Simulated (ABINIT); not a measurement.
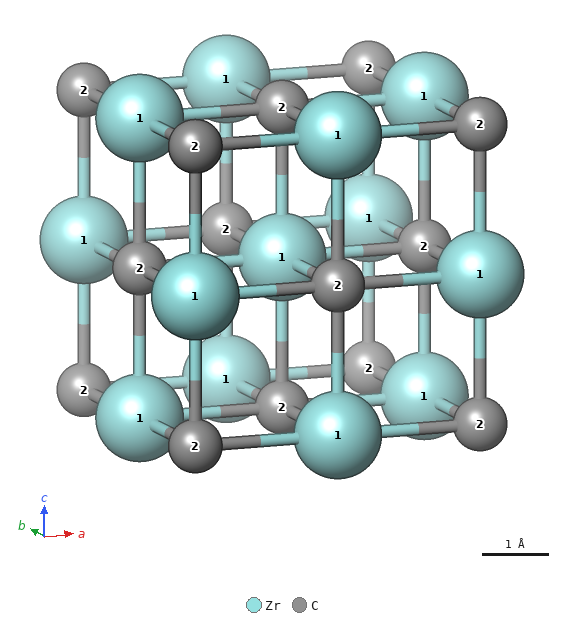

**Figure 1.** The structure as given in the input (ball-and-stick view of the cell 4 times as large as that of the calculation, set on its symmetry axes, seen slightly off an axis; atoms are numbered from 1 in the order of the input).

# ZrC: elastic calculation (part 1 of 2)

The run: elastic calculation of ZrC (Fm-3m, 2 atoms in the cell). Method and program: Kohn-Sham DFT of a periodic cell, LDA, PseudoDojo NC SR LDA v0.4.1 standard, no spin polarisation (ABINIT 10.8.3).

The structure derives from an entry of the Crystallography Open Database.

Input
```
# Datasets
ndtset 2

# Pseudopotentials
pp_dirpath "./"
pseudos "Zr.upf, C.upf"

# Structure
acell 3.2834369741 3.2834369741 3.2834369741 Angstrom
rprim
     0.0000000000     0.7071067812     0.7071067812
     0.7071067812     0.0000000000     0.7071067812
     0.7071067812     0.7071067812     0.0000000000
ntypat 2
znucl 40 6
natom 2
typat 1 2
chkprim 0
chksymtnons 0
tolsym 1.0e-6
xred
            1/2            1/2            1/2
            0.0            0.0            0.0

# Plane-wave basis
ecut 1115.666836 eV
ecutsm 0.5

# k points
ngkpt 6 6 6
nshiftk 4
shiftk
     0.5000000000     0.5000000000     0.5000000000
     0.5000000000     0.0000000000     0.0000000000
     0.0000000000     0.5000000000     0.0000000000
     0.0000000000     0.0000000000     0.5000000000

# Exchange and correlation
ixc 7

# Bands and occupations
nband 16
occopt 3
tsmear 0.00183747

# SCF cycle
nstep 80

# Output
prteig 0
prtebands 0
prtwf 0
prtden 0
prtpot 0

# Dataset 1: ground state
kptopt1 1
tolvrs1 1.0e-15
prtwf1 1
tolwfr1 1.0e-14
nbdbuf1 4
nline1 6

# Dataset 2: response at q = 0 to atomic displacements, strain
rfphon2 1
rfstrs2 3
rfatpol2 1 2
rfdir2 1 1 1
getwfk2 1
kptopt2 2
nqpt2 1
qpt2 0.0 0.0 0.0
tolvrs2 1.0e-8
```

File mrgddb.in
```
merged_DDB
ZrC
2
runo_DS1_DDB
runo_DS2_DDB
```

File anaddb.abi
```
ddb_filepath "merged_DDB"
output_file "anaddb.abo"
outdata_prefix "ana"
asr 1
chneut 0
dipdip 0
dieflag 0
enunit 0
elaflag 5
instrflag 1
eivec 1
nph1l 1
qph1l 0.0 0.0 0.0 1.0
```

Command:
```bash
mpirun --bind-to none -np 4 abinit run.abi > log 2>&1
mrgddb < mrgddb.in > mrgddb.log 2>&1
anaddb anaddb.abi > anaddb.log 2>&1
```

Output
```
.Version 10.8.3 of ABINIT
 DATASET    1 : space group Fm -3 m (#225); Bravais cF (face-center cubic)
================================================================================
 Values of the parameters that define the memory need for DATASET  1.
     intxc =       0    ionmov =       0      iscf =       7    lmnmax =       6
     lnmax =       6     mgfft =      36  mpssoang =       3    mqgrid =    3001
     natom =       2  nloc_mem =       1    nspden =       1   nspinor =       1
    nsppol =       1      nsym =      48    n1xccc =    2501    ntypat =       2
    occopt =       3   xclevel =       1
       mpw =        2138          nfft =       46656          nkpt =          28
================================================================================
================================================================================

 DATASET    2 : space group Fm -3 m (#225); Bravais cF (face-center cubic)
================================================================================
 Values of the parameters that define the memory need for DATASET  2 (RF).
     intxc =       0      iscf =       7    lmnmax =       6     lnmax =       6
     mgfft =      36  mpssoang =       3    mqgrid =    3001     natom =       2
  nloc_mem =       1    nspden =       1   nspinor =       1    nsppol =       1
      nsym =      48    n1xccc =    2501    ntypat =       2    occopt =       3
   xclevel =       1
      nfft =       46656          nkpt =         432
================================================================================
================================================================================

--------------------------------------------------------------------------------
------------- Echo of variables that govern the present computation ------------
--------------------------------------------------------------------------------
 -outvars: echo values of preprocessed input variables --------
            acell      6.2047966327E+00  6.2047966327E+00  6.2047966327E+00 Bohr
              amu      9.12240000E+01  1.20110000E+01
          chkprim           0
      chksymtnons           0
             ecut      4.10000000E+01 Hartree
           ecutsm      5.00000000E-01 Hartree
           getwfk1          0
           getwfk2          1
              ixc           7
           jdtset        1    2
                       outvar_i_n : Printing only first  50 k-points.
           kptopt1          1
           kptopt2          2
         kptrlatt        6   -6    6     -6    6    6     -6   -6    6
          kptrlen      5.26494453E+01
            natom           2
            nband1         16
            nband2         16
           nbdbuf1          4
           nbdbuf2          2
           ndtset           2
            ngfft          36      36      36
             nkpt1         28
             nkpt2        432
            nline1          6
            nline2          4
             nqpt1          0
             nqpt2          1
            nstep          80
             nsym          48
           ntypat           2
                       prtocc : prtvol=0, do not print more k-points.
           occopt           3
        optdriver1          0
        optdriver2          1
           prtden           0
        prtebands           0
           prteig           0
            prtwf1          1
            prtwf2          0
           rfphon1          0
           rfphon2          1
           rfstrs1          0
           rfstrs2          3
            rprim      0.0000000000E+00  7.0710678120E-01  7.0710678120E-01
                       7.0710678120E-01  0.0000000000E+00  7.0710678120E-01
                       7.0710678120E-01  7.0710678120E-01  0.0000000000E+00
           shiftk      5.00000000E-01  5.00000000E-01  5.00000000E-01
          spgroup         225
           tolsym      1.00000000E-06
           tolvrs1     1.00000000E-15
           tolvrs2     1.00000000E-08
           tolwfr1     1.00000000E-14
           tolwfr2     0.00000000E+00
           tsmear      1.83747000E-03 Hartree
            typat      1  2
                       outvars : Printing only first  50 k-points.
           xangst      2.3217405500E+00  2.3217405500E+00  2.3217405500E+00
                       0.0000000000E+00  0.0000000000E+00  0.0000000000E+00
            xcart      4.3874537750E+00  4.3874537750E+00  4.3874537750E+00
                       0.0000000000E+00  0.0000000000E+00  0.0000000000E+00
             xred      5.0000000000E-01  5.0000000000E-01  5.0000000000E-01
                       0.0000000000E+00  0.0000000000E+00  0.0000000000E+00
            znucl       40.00000    6.00000

================================================================================

 chkinp: Checking input parameters for consistency, jdtset=   1.

 chkinp: Checking input parameters for consistency, jdtset=   2.

================================================================================
== DATASET  1 ==================================================================

--- !DatasetInfo
iteration_state: {dtset: 1, }
dimensions: {natom: 2, nkpt: 28, mband: 16, nsppol: 1, nspinor: 1, nspden: 1, mpw: 2138, }
cutoff_energies: {ecut:  41.0, pawecutdg:  -1.0, }
electrons: {nelect:   1.60000000E+01, charge:   0.00000000E+00, occopt:   3.00000000E+00, tsmear:   1.83747000E-03, }
meta: {optdriver: 0, ionmov: 0, optcell: 0, iscf: 7, paral_kgb: 0, }
...

 Exchange-correlation functional for the present dataset will be:
  LDA: Perdew-Wang 92 LSD fit to Ceperley-Alder data - ixc=7
  J.P.Perdew and Y.Wang, PRB 45, 13244 (1992)

 Real(R)+Recip(G) space primitive vectors, cartesian coordinates (Bohr,Bohr^-1):
 R(1)=  0.0000000  4.3874538  4.3874538  G(1)= -0.1139613  0.1139613  0.1139613
 R(2)=  4.3874538  0.0000000  4.3874538  G(2)=  0.1139613 -0.1139613  0.1139613
 R(3)=  4.3874538  4.3874538  0.0000000  G(3)=  0.1139613  0.1139613 -0.1139613
 Unit cell volume ucvol=  1.6891478E+02 bohr^3
 Angles (23,13,12)=  6.00000000E+01  6.00000000E+01  6.00000000E+01 degrees

 getcut: wavevector=  0.0000  0.0000  0.0000  ngfft=  36  36  36
         ecut(hartree)=     41.000   => boxcut(ratio)=   2.01288

--- Pseudopotential description ------------------------------------------------
- pspini: atom type   1  psp file is ./Zr.upf
  40.00000  12.00000  180309                  znucl, zion, pspdat
12 -1012 2 -1 1584                            pspcod,pspxc,lmax,lloc,mmax
     nproj     2     2     2

- pspini: atom type   2  psp file is ./C.upf
   6.00000   4.00000  180309                  znucl, zion, pspdat
12 -1012 1 -1 1234                            pspcod,pspxc,lmax,lloc,mmax
     nproj     2     2     0

   3.71618947E+02                                ecore*ucvol(ha*bohr**3)
--------------------------------------------------------------------------------

================================================================================

--- !BeginCycle
iteration_state: {dtset: 1, }
solver: {iscf: 7, nstep: 80, nline: 6, wfoptalg: 0, }
tolerances: {tolwfr: 1.00E-14, tolvrs: 1.00E-15, }
...

     iter   Etot(hartree)      deltaE(h)  residm     vres2
 ETOT  1  -56.577695316026    -5.658E+01 5.093E-02 9.377E+02
 ETOT  2  -56.470719978251     1.070E-01 4.209E-05 1.619E+03
 ETOT  3  -56.784827159360    -3.141E-01 4.727E-03 1.151E+00
 ETOT  4  -56.785174854037    -3.477E-04 8.819E-06 4.421E-01
 ETOT  5  -56.785223240101    -4.839E-05 7.686E-06 2.259E-01
 ETOT  6  -56.785267284499    -4.404E-05 4.355E-07 3.268E-02
 ETOT  7  -56.785274610981    -7.326E-06 1.300E-07 6.189E-04
 ETOT  8  -56.785274749775    -1.388E-07 2.741E-09 5.332E-06
 ETOT  9  -56.785274750988    -1.213E-09 2.784E-11 8.473E-09
 ETOT 10  -56.785274750989    -7.248E-13 4.585E-14 2.335E-12
 ETOT 11  -56.785274750988     1.044E-12 8.515E-15 5.956E-14
 ETOT 12  -56.785274750988    -5.755E-13 8.550E-15 2.189E-15
 ETOT 13  -56.785274750988    -2.842E-14 8.563E-15 1.230E-17

 At SCF step   13  max residual=  8.56E-15 < tolwfr=  1.00E-14 AND vres2   =  1.23E-17 < tolvrs=  1.00E-15 =>converged.

 Cartesian components of stress tensor (hartree/bohr^3)
  sigma(1 1)= -4.24362223E-06  sigma(3 2)=  0.00000000E+00
  sigma(2 2)= -4.24362223E-06  sigma(3 1)=  0.00000000E+00
  sigma(3 3)= -4.24362223E-06  sigma(2 1)=  0.00000000E+00

--- !ResultsGS
iteration_state: {dtset: 1, }
comment   : Summary of ground state results
lattice_vectors:
- [  0.0000000,   4.3874538,   4.3874538, ]
- [  4.3874538,   0.0000000,   4.3874538, ]
- [  4.3874538,   4.3874538,   0.0000000, ]
lattice_lengths: [   6.20480,    6.20480,    6.20480, ]
lattice_angles: [ 60.000,  60.000,  60.000, ] # degrees, (23, 13, 12)
lattice_volume:   1.6891478E+02
convergence: {deltae: -2.842E-14, res2:  1.230E-17, residm:  8.563E-15, diffor: null, }
etotal    :  -5.67852748E+01
entropy   :   0.00000000E+00
fermie    :   4.27531432E-01
cartesian_stress_tensor: # hartree/bohr^3
- [ -4.24362223E-06,   0.00000000E+00,   0.00000000E+00, ]
- [  0.00000000E+00,  -4.24362223E-06,   0.00000000E+00, ]
- [  0.00000000E+00,   0.00000000E+00,  -4.24362223E-06, ]
pressure_GPa:   1.2485E-01
xred      :
- [  5.0000E-01,   5.0000E-01,   5.0000E-01, Zr]
- [  0.0000E+00,   0.0000E+00,   0.0000E+00,  C]
cartesian_forces: # hartree/bohr
- [ -0.00000000E+00,  -0.00000000E+00,  -0.00000000E+00, ]
- [ -0.00000000E+00,  -0.00000000E+00,  -0.00000000E+00, ]
force_length_stats: {min:   0.00000000E+00, max:   0.00000000E+00, mean:   0.00000000E+00, }
...

 Integrated electronic density in atomic spheres:
 ------------------------------------------------
 Atom  Sphere_radius  Integrated_density
    1        2.00000          8.40029674
    2        2.00000          3.84404165
================================================================================

 ----iterations are completed or convergence reached----

 Mean square residual over all n,k,spin=   12.286E-16; max=  85.633E-16
 reduced coordinates (array xred) for    2 atoms
       0.500000000000      0.500000000000      0.500000000000
       0.000000000000      0.000000000000      0.000000000000
 rms dE/dt=  0.0000E+00; max dE/dt=  0.0000E+00; dE/dt below (all hartree)
    1       0.000000000000      0.000000000000      0.000000000000
    2       0.000000000000      0.000000000000      0.000000000000

 cartesian coordinates (angstrom) at end:
    1      2.32174055002892     2.32174055002892     2.32174055002892
    2      0.00000000000000     0.00000000000000     0.00000000000000

 cartesian forces (hartree/bohr) at end:
    1     -0.00000000000000    -0.00000000000000    -0.00000000000000
    2     -0.00000000000000    -0.00000000000000    -0.00000000000000
 frms,max,avg= 0.0000000E+00 0.0000000E+00   0.000E+00  0.000E+00  0.000E+00 h/b

 cartesian forces (eV/Angstrom) at end:
    1     -0.00000000000000    -0.00000000000000    -0.00000000000000
    2     -0.00000000000000    -0.00000000000000    -0.00000000000000
 frms,max,avg= 0.0000000E+00 0.0000000E+00   0.000E+00  0.000E+00  0.000E+00 e/A
 length scales=  6.204796632728  6.204796632728  6.204796632728 bohr
              =  3.283436974100  3.283436974100  3.283436974100 angstroms
 Fermi (or HOMO) energy (hartree) =   0.42753   Average Vxc (hartree)=  -0.47194
 Eigenvalues (hartree) for nkpt=  28  k points:
 kpt#   1, nband= 16, wtk=  0.02778, kpt= -0.0833 -0.1667  0.0000 (reduced coord)
  -1.33096   -0.52148   -0.51554   -0.51497    0.03151    0.36511    0.40175    0.41048
   0.46072    0.51486    0.52621    0.57480    0.63140    0.75592    0.87189    1.14870
      occupation numbers for kpt#   1
   2.00000    2.00000    2.00000    2.00000    2.00000    2.00000    2.00000    1.99981
   0.00000    0.00000    0.00000    0.00000    0.00000    0.00000    0.00000    0.00000
 prteigrs : prtvol=0 or 1, do not print more k-points.

--- !EnergyTerms
iteration_state     : {dtset: 1, }
comment             : Components of total free energy in Hartree
kinetic             :  1.84803063345651E+01
hartree             :  6.10668198310483E+00
xc                  : -1.21625177622810E+01
Ewald energy        : -4.77607475653380E+01
psp_core            :  2.20003804760510E+00
local_psp           : -2.87081411739116E+01
non_local_psp       :  5.05927659877795E+00
internal            : -5.67851035374776E+01
'-kT*entropy'       : -1.71213510824067E-04
total_energy        : -5.67852747509884E+01
total_energy_eV     : -1.54520604433330E+03
band_energy         : -3.66307751942574E+00
...

 Cartesian components of stress tensor (hartree/bohr^3)
  sigma(1 1)= -4.24362223E-06  sigma(3 2)=  0.00000000E+00
  sigma(2 2)= -4.24362223E-06  sigma(3 1)=  0.00000000E+00
  sigma(3 3)= -4.24362223E-06  sigma(2 1)=  0.00000000E+00

-Cartesian components of stress tensor (GPa)         [Pressure=  1.2485E-01 GPa]
- sigma(1 1)= -1.24851677E-01  sigma(3 2)=  0.00000000E+00
- sigma(2 2)= -1.24851677E-01  sigma(3 1)=  0.00000000E+00
- sigma(3 3)= -1.24851677E-01  sigma(2 1)=  0.00000000E+00

================================================================================
== DATASET  2 ==================================================================

--- !DatasetInfo
iteration_state: {dtset: 2, }
dimensions: {natom: 2, nkpt: 432, mband: 16, nsppol: 1, nspinor: 1, nspden: 1, mpw: 2138, }
cutoff_energies: {ecut:  41.0, pawecutdg:  -1.0, }
electrons: {nelect:   1.60000000E+01, charge:   0.00000000E+00, occopt:   3.00000000E+00, tsmear:   1.83747000E-03, }
meta: {optdriver: 1, rfphon: 1, rfstrs: 3, }
...

 mkfilename : getwfk/=0, take file _WFK from output of DATASET   1.

 Exchange-correlation functional for the present dataset will be:
  LDA: Perdew-Wang 92 LSD fit to Ceperley-Alder data - ixc=7
  J.P.Perdew and Y.Wang, PRB 45, 13244 (1992)

 Real(R)+Recip(G) space primitive vectors, cartesian coordinates (Bohr,Bohr^-1):
 R(1)=  0.0000000  4.3874538  4.3874538  G(1)= -0.1139613  0.1139613  0.1139613
 R(2)=  4.3874538  0.0000000  4.3874538  G(2)=  0.1139613 -0.1139613  0.1139613
 R(3)=  4.3874538  4.3874538  0.0000000  G(3)=  0.1139613  0.1139613 -0.1139613
 Unit cell volume ucvol=  1.6891478E+02 bohr^3
 Angles (23,13,12)=  6.00000000E+01  6.00000000E+01  6.00000000E+01 degrees
 setup1 : take into account q-point for computing boxcut.

 getcut: wavevector=  0.0000  0.0000  0.0000  ngfft=  36  36  36
         ecut(hartree)=     41.000   => boxcut(ratio)=   2.01288
--------------------------------------------------------------------------------

 symkchk : k-point set has full space-group symmetry.

 ==>  initialize data related to q vector <==

 The list of irreducible perturbations for this q vector is:
    1)    idir= 1    ipert=   1
    2)    idir= 1    ipert=   2
    3)    idir= 1    ipert=   5
    4)    idir= 2    ipert=   5
    5)    idir= 3    ipert=   5
    6)    idir= 1    ipert=   6
    7)    idir= 2    ipert=   6
    8)    idir= 3    ipert=   6
```
